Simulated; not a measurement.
**CeO2: what the settings do to the optical spectrum**

Settings are changed, step by step, from a base run on CeO2.

Calculated with an electronic-structure code; DFT, PBE+U, plane-wave PAW, default files, scalar-relativistic, independent-particle optical response without local fields.

## 1. The starting structure

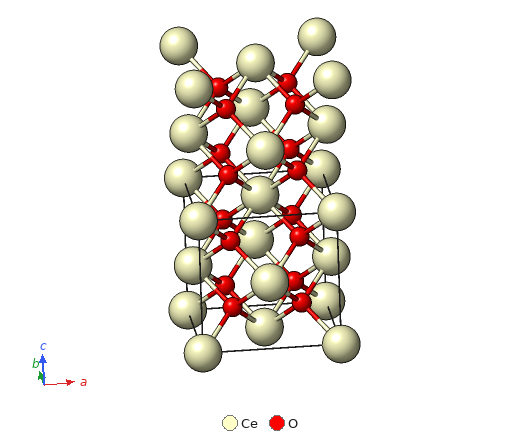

The starting structure, seen slightly off an axis (cerium light yellow, oxygen red). 1×1×2 cells are drawn. This picture shows the conventional cell, with its axes. Some periodic images of atoms are drawn too.

Coordinates:

```cif
data_structure
_symmetry_space_group_name_H-M 'P 1'
_symmetry_Int_Tables_number 1
_cell_length_a 3.8235
_cell_length_b 3.8235
_cell_length_c 3.8235
_cell_angle_alpha 60.000
_cell_angle_beta 60.000
_cell_angle_gamma 60.000
_cell_volume 39.53
loop_
_atom_site_label
_atom_site_type_symbol
_atom_site_fract_x
_atom_site_fract_y
_atom_site_fract_z
_atom_site_occupancy
Ce1 Ce 0.00000 0.00000 0.00000 1
O2 O 0.75000 0.75000 0.75000 1
O3 O 0.25000 0.25000 0.25000 1
```

## 2. Spectrum

With the density converged, the vertical transitions are summed over the zone.

The input, input.yaml:

```yaml
crystal:
  lattice:
    - [0.0, 2.70365, 2.70365]
    - [2.70365, 0.0, 2.70365]
    - [2.70365, 2.70365, 0.0]
  atoms:
    - { symbol: Ce, position: [0.0, 0.0, 0.0] }
    - { symbol: O, position: [0.75, 0.75, 0.75] }
    - { symbol: O, position: [0.25, 0.25, 0.25] }
kpoints:
  mp_grid: { grid: [7, 7, 7] }
scf:
  occupations: { method: gaussian, width: 0.02 }
hamiltonian:
  xc: pbe
  pseudopotentials: { kind: paw }
  hubbard: [{ species: Ce, l: f, u_eff: 5 }]
output:
  optics:
    e_range: [0, 40]
    de: 0.05
    sigma: 0.15
    nscf_kmesh: { grid: [10, 10, 10] }
    bands: auto
```

Command:

```
dft run input.yaml --threads 2 --pin off --max-ram 5120MiB --backend cpu --events-out ev --progress --plain --runs-dir out
```

Numbers of over 12 decimals in the logs are rounded to 6 here.

Output:

```text
[...]
Crystal: 3 atoms, lattice volume = 39.526 Å³
Basis set: ecut = 420 eV, 749 PW (Γ)
Bands: 16, of which v1, the nominal top of the filled ones, is band 12 counted from 1 (11 counted from 0)
[...]
Space group: Fm-3m (ITA 225), of the structure as read, at distance tolerance 3.4e-5 Å
k-points: 20 of 343
[...]
preconditioner: auto → none  [insulator: Δε(μ)=5.942 eV  Ē_g=15.368 eV  σ=0.020 eV  W_gap=1.00  n_scr=14 (ndim 8)  ℏωp=27.7 eV  f_vac=0.002  D(μ)=0.00/eV (n_scr^D=0)  ε∞_Penn≈4.2]
[...]
SCF converged after 13 iterations
Free energy (F): -7713.841535 eV
[...]
Fermi energy:    12.778043 eV
[...]
Bands: 22, of which v1, the nominal top of the filled ones, is band 12 counted from 1 (11 counted from 0)
[...]
preconditioner: auto → none  [insulator: Δε(μ)=2.468 eV  Ē_g=12.244 eV  σ=0.020 eV  W_gap=1.00  n_scr=14 (ndim 8)  ℏωp=27.7 eV  f_vac=0.037  D(μ)=0.00/eV (n_scr^D=0)  ε∞_Penn≈6.1]
[...]
SCF 2 converged in 4 iterations: F = -7713.841535 eV  dr2 = 4.05e-12
[...]
SCF converged after 17 iterations (13 of them on 16 bands)
Free energy (F): -7713.841535 eV
[...]
Fermi energy:    12.778079 eV
[...]
(head of the table of spectra)
# eps_inf(xx yy zz) = 6.581537 6.581537 6.581537
# eps_inf_bands = all
# eps_inf_summed_bands(xx yy zz) = 6.561090 6.561090 6.561090
# eps_inf_completed(xx yy zz) = 6.581537 6.581537 6.581537
# k_sum = mesh_cells
# eps2_relative_error = 0.0016
# eps_inf_relative_error = 0.0037
# f_sum_n_eff(xx yy zz) = 20.470023 20.470023 20.470023 of n_electrons = 24.000000
# f_sum_n_eff_momentum_only(xx yy zz) = 23.746699 23.746699 23.746699
# n_bands = 60
# n_bands_set_by = photon_energy
# valid_up_to_ev = 47.571578
# evaluated_top_ev = 89.050000
# all_electron_strengths = true
# band_completion = completed
# lanczos_steps = 5
# wanted_up_to_ev = 37.615390
# change_inside_cells = 0.0001 (estimated)
```

Run time: 20 s. Hardware: 2 threads of Arm Neoverse V1, shared host; peak memory 0.77 GiB; 37 s of CPU time.

This step gave:

* electronic dielectric constant ε∞, mean over x, y and z (by symmetry where fewer were run): 6.582
* absorption onset, first axis (α over 10⁴ cm⁻¹, or the direct gap if that lies higher): 2.576 eV
* main peak of Im epsilon, first axis: 9.550 eV
* centre of weight of the strongest loss peak in the window: 31.92 eV
* photocurrent from vertical transitions in a film 500 nm thick on a perfect mirror (two passes), AM1.5G, no front reflection, all carriers collected: 5.290 mA/cm²
* least direct gap on the mesh: 2.576 eV
* bands summed: 60
* spectra valid up to: 47.57 eV
* program's estimate of the k-sum error in Im epsilon: 0.16 %
* electrons in the f-sum: 20.47

The Im ε, any direction has structure finer than the step of the table below, so its rows give means over 2.5 eV, whole bins alone (the curve runs from 0 to 40 eV). Peaks (eV: height): 3.00: 8.84, 6.10: 4.14, 6.90: 5.05, 9.60: 9.24, 11.40: 6.40, 22.20: 2.79, 24.50: 3.10.

Table of Im ε, any direction by photon energy; means over each step:

| photon energy (eV) | Im ε, any direction |
| --- | --- |
| 2.5 | 2.73 |
| 5.0 | 3.66 |
| 7.5 | 3.93 |
| 10.0 | 6.47 |
| 12.5 | 2.24 |
| 15.0 | 0.617 |
| 17.5 | 0.974 |
| 20.0 | 2.35 |
| 22.5 | 2.45 |
| 25.0 | 1.83 |
| 27.5 | 1.15 |
| 30.0 | 0.504 |
| 32.5 | 0.342 |
| 35.0 | 0.266 |
| 37.5 | 0.243 |

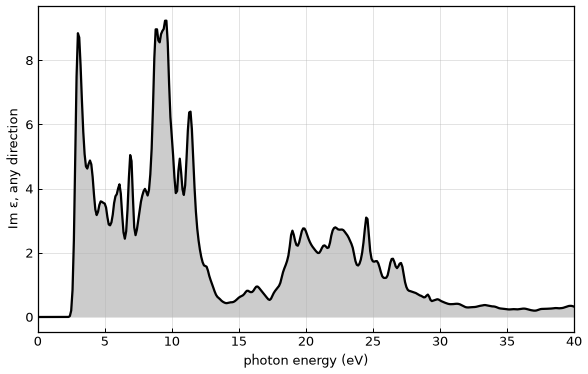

Im ε, any direction, plotted against photon energy.

## 3. Norm-conserving files

Norm-conserving potentials need a higher cutoff and treat the core region otherwise than PAW, so they check the potentials.

This step: DFT, PBE+U, plane waves, norm-conserving files, scalar-relativistic, independent-particle optical response without local fields.

Changes to input.yaml since step 2:

```diff
@@ -15,3 +15,3 @@
   xc: pbe
-  pseudopotentials: { kind: paw }
+  pseudopotentials: { kind: nc }
   hubbard: [{ species: Ce, l: f, u_eff: 5 }]
```

Output:

```text
Error: no pseudopotential record for Ce at <dir> Nothing was run.
  By this build's list the table `kind: nc`, `accuracy: standard` of `hamiltonian.pseudopotentials` has no Ce in this build's library.
Fix: take Ce from another table that serves this run, or name a record of your own for Ce alone.
  `kind`, and `accuracy` or `source` (`level` with this project's own files alone, `core` of norm-conserving files with no table named), under `hamiltonian.pseudopotentials` apply to every element of the deck. For PBE this build's library has files of Ce, which may not all serve this run, under
    kind: nc       accuracy: lanthanide_3plus (`lanthanide_3plus` for 3+ ions alone)
    kind: paw      source: dft or jth, or accuracy: standard or stringent (the limits of `source: dft`: that key's Limitations)
  To change Ce alone, name a record of the deck's `kind` under `hamiltonian.pseudopotentials.paw`, as `Ce: <path>` (`python -m dft.pseudopotential add <file.upf> <file.paw>` makes one from a UPF file).
  `python` is the interpreter of the environment that holds the engine's wheel, or a checkout's `.venv/bin/python`.
```

Run time: 0.02 s. Hardware: 2 threads; peak memory 0.09 GiB.

The run ended with an error.

The program's message: “Error: no pseudopotential record for Ce at <dir> Nothing was run.”

## 4. Functional revpbe

Against the failed run before it, this one has the functional and the potentials changed.

This step: DFT, revPBE+U, plane-wave PAW, default files, scalar-relativistic, independent-particle optical response without local fields.

Changes to input.yaml since step 3:

```diff
@@ -14,4 +14,4 @@
 hamiltonian:
-  xc: pbe
-  pseudopotentials: { kind: nc }
+  xc: revpbe
+  pseudopotentials: { kind: paw }
   hubbard: [{ species: Ce, l: f, u_eff: 5 }]
```

Total energies of two functionals don't compare.

Output:

```text
[...]
Crystal: 3 atoms, lattice volume = 39.526 Å³
Basis set: ecut = 420 eV, 749 PW (Γ)
Bands: 16, of which v1, the nominal top of the filled ones, is band 12 counted from 1 (11 counted from 0)
[...]
k-points: 20 of 343
[...]
SCF converged after 13 iterations
Free energy (F): -7723.187189 eV
[...]
Fermi energy:    12.877476 eV
[...]
Bands: 22, of which v1, the nominal top of the filled ones, is band 12 counted from 1 (11 counted from 0)
[...]
SCF 2 converged in 4 iterations: F = -7723.187189 eV  dr2 = 4.24e-12
[...]
SCF converged after 17 iterations (13 of them on 16 bands)
Free energy (F): -7723.187189 eV
[...]
Fermi energy:    12.877506 eV
[...]
(head of the table of spectra)
# eps_inf(xx yy zz) = 6.544289 6.544289 6.544289
# eps_inf_bands = all
# eps_inf_summed_bands(xx yy zz) = 6.523911 6.523911 6.523911
# eps_inf_completed(xx yy zz) = 6.544289 6.544289 6.544289
# k_sum = mesh_cells
# eps2_relative_error = 0.0016
# eps_inf_relative_error = 0.0037
# f_sum_n_eff(xx yy zz) = 20.483960 20.483960 20.483960 of n_electrons = 24.000000
# f_sum_n_eff_momentum_only(xx yy zz) = 23.753158 23.753158 23.753158
# n_bands = 60
# n_bands_set_by = photon_energy
# valid_up_to_ev = 47.673553
# evaluated_top_ev = 89.150000
# all_electron_strengths = true
# band_completion = completed
# lanczos_steps = 5
# wanted_up_to_ev = 37.615390
# change_inside_cells = 0.0001 (estimated)
```

Wall time 20 s (2 threads); peak memory 0.77 GiB.

This step gave:

* electronic dielectric constant ε∞, mean over x, y and z (by symmetry where fewer were run): 6.544
* absorption onset, first axis (α over 10⁴ cm⁻¹, or the direct gap if that lies higher): 2.582 eV
* main peak of Im epsilon, first axis: 9.552 eV
* centre of weight of the strongest loss peak in the window: 31.93 eV
* photocurrent from vertical transitions in a film 500 nm thick on a perfect mirror (two passes), AM1.5G, no front reflection, all carriers collected: 5.223 mA/cm²
* least direct gap on the mesh: 2.582 eV
* spectra valid up to: 47.67 eV
* electrons in the f-sum: 20.48

The Im ε has structure finer than the step of the table below, so its rows give means over 2 eV, whole bins alone (the curve runs from 0 to 40 eV). Peaks (eV: height): base run 3.0: 8.84, 6.1: 4.14, 6.9: 5.05, 9.6: 9.24, 11.4: 6.40, 22.2: 2.79, 24.5: 3.10; functional revpbe 3.0: 8.83, 7.0: 4.97, 9.6: 9.38, 11.3: 6.22, 22.3: 2.83, 24.6: 3.02.

The runs together. Table of Im ε by photon energy; means over each step:

```csv
photon energy (eV),base run,functional revpbe
2,1.01,1.000
4,4.81,4.82
6,3.47,3.33
8,4.70,4.58
10,6.34,6.45
12,3.18,3.18
14,0.559,0.532
16,0.785,0.771
18,1.21,1.12
20,2.37,2.43
22,2.48,2.49
24,2.20,2.23
26,1.55,1.56
28,0.896,0.912
30,0.500,0.499
32,0.344,0.349
34,0.315,0.318
36,0.239,0.242
38,0.252,0.250
```

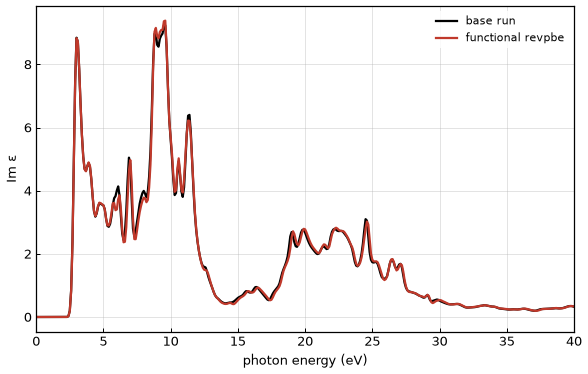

Im ε, plotted against photon energy.

ε∞ goes from 6.58 to 6.54, the least direct gap stays at 2.58 eV, the onset stays at 2.58 eV and the main peak stays at 9.55 eV, at about the same cost.

## 5. Settings drawn wide

A setting or two is moved away from the usual value to see whether the spectrum cares.

This step: DFT, PBE+U, plane-wave PAW, default files, scalar-relativistic, independent-particle optical response without local fields.

Changes to input.yaml since step 4:

```diff
@@ -12,5 +12,6 @@
 scf:
-  occupations: { method: gaussian, width: 0.02 }
+  occupations: { method: methfessel_paxton, width: 0.001 }
+  lower_state_search: "off"
 hamiltonian:
-  xc: revpbe
+  xc: pbe
   pseudopotentials: { kind: paw }
```

Output:

```text
[...]
Crystal: 3 atoms, lattice volume = 39.526 Å³
Basis set: ecut = 420 eV, 749 PW (Γ)
Bands: 16, of which v1, the nominal top of the filled ones, is band 12 counted from 1 (11 counted from 0)
[...]
k-points: 20 of 343
[...]
SCF converged after 13 iterations
[...]
Free energy (F): -7713.841535 eV
[...]
Fermi energy:    12.778081 eV
[...]
Bands: 22, of which v1, the nominal top of the filled ones, is band 12 counted from 1 (11 counted from 0)
[...]
SCF 2 converged in 4 iterations: F = -7713.841535 eV  dr2 = 5.61e-12
[...]
SCF converged after 17 iterations (13 of them on 16 bands)
[...]
Free energy (F): -7713.841535 eV
[...]
Fermi energy:    12.778135 eV
[...]
(head of the table of spectra)
# eps_inf(xx yy zz) = 6.581537 6.581537 6.581537
# eps_inf_bands = all
# eps_inf_summed_bands(xx yy zz) = 6.561090 6.561090 6.561090
# eps_inf_completed(xx yy zz) = 6.581537 6.581537 6.581537
# k_sum = mesh_cells
# eps2_relative_error = 0.0016
# eps_inf_relative_error = 0.0037
# f_sum_n_eff(xx yy zz) = 20.470023 20.470023 20.470023 of n_electrons = 24.000000
# f_sum_n_eff_momentum_only(xx yy zz) = 23.746699 23.746699 23.746699
# n_bands = 60
# n_bands_set_by = photon_energy
# valid_up_to_ev = 47.571578
# evaluated_top_ev = 89.050000
# all_electron_strengths = true
# band_completion = completed
# lanczos_steps = 5
# wanted_up_to_ev = 37.615390
# change_inside_cells = 0.0001 (estimated)
```

Run time: 20 s. Hardware: 2 threads; peak memory 0.77 GiB.

Numbers from this step:

```
electronic dielectric constant ε∞, mean over x, y and z (by symmetry where fewer were run)                                                          : 6.582
absorption onset, first axis (α over 10⁴ cm⁻¹, or the direct gap if that lies higher)                                                               : 2.576 eV
main peak of Im epsilon, first axis                                                                                                                 : 9.550 eV
centre of weight of the strongest loss peak in the window                                                                                           : 31.92 eV
photocurrent from vertical transitions in a film 500 nm thick on a perfect mirror (two passes), AM1.5G, no front reflection, all carriers collected : 5.290 mA/cm²
least direct gap on the mesh                                                                                                                        : 2.576 eV
spectra valid up to                                                                                                                                 : 47.57 eV
electrons in the f-sum                                                                                                                              : 20.47
```

The Im ε has structure finer than the step of the table below, so its rows give means over 2 eV, whole bins alone (the curve runs from 0 to 40 eV). Peaks (eV: height): base run 3.0: 8.84, 6.1: 4.14, 6.9: 5.05, 9.6: 9.24, 11.4: 6.40, 22.2: 2.79, 24.5: 3.10; settings drawn wide 3.0: 8.84, 6.1: 4.14, 6.9: 5.05, 9.6: 9.24, 11.4: 6.40, 22.2: 2.79, 24.5: 3.10.

The runs together. The Im ε by photon energy; means over each step:

```
photon energy (eV)  base run  settings drawn wide
                 2      1.01                 1.01
                 4      4.81                 4.81
                 6      3.47                 3.47
                 8      4.70                 4.70
                10      6.34                 6.34
                12      3.18                 3.18
                14     0.559                0.559
                16     0.785                0.785
                18      1.21                 1.21
                20      2.37                 2.37
                22      2.48                 2.48
                24      2.20                 2.20
                26      1.55                 1.55
                28     0.896                0.896
                30     0.500                0.500
                32     0.344                0.344
                34     0.315                0.315
                36     0.239                0.239
                38     0.252                0.252
```

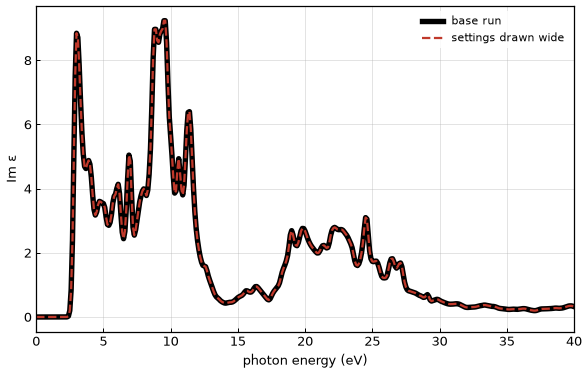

Im ε, plotted against photon energy.

ε∞ stays at 6.58, the least direct gap stays at 2.58 eV, the onset stays at 2.58 eV and the main peak stays at 9.55 eV, at about the same cost.

[end of part 1 of 2]

[Logs are printed without paths, hosts, clocks, repeated set-up lines and the standing remarks that a program may print on its own settings, such as how far it seeks lower states.]

[Hosts, paths, dates, database ids (printed as entryN), source tags and the programs' standing remarks are cut or masked in the printed files.]
